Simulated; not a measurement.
# Li₂MoO₄: crystal structure

Li₂MoO₄ in the trigonal space group R3̄, with a = 14.033 Å and c = 9.359 Å. The picture shows the structure after relaxing cell and atoms with LDA.

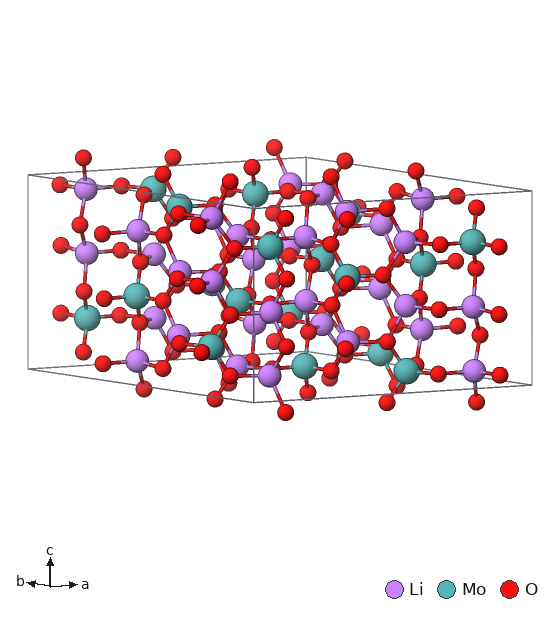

The frame is the conventional cell. Atoms beyond the cell are drawn where they complete the neighbours of those inside.

Each Li has four O neighbours, 1.89–1.94 Å away, at the corners of a distorted tetrahedron. Each Mo has four O neighbours, 1.76–1.77 Å away, at the corners of a tetrahedron. The LiO₄ tetrahedra share corners with one another. No two MoO₄ tetrahedra have an atom in common. Each O is bound to two Li and one Mo. The bonds link all atoms into one three-dimensional net.

The conventional cell holds 18 formula units in 1596.2 Å³, which makes a density of 3.25 g/cm³.

Measured cost: 2.2 min on 4 threads of Arm Neoverse V1, shared host (cell relaxation, LDA, Li2MoO4, 42 atoms, k-mesh 3×3×3, cutoff 420 eV).
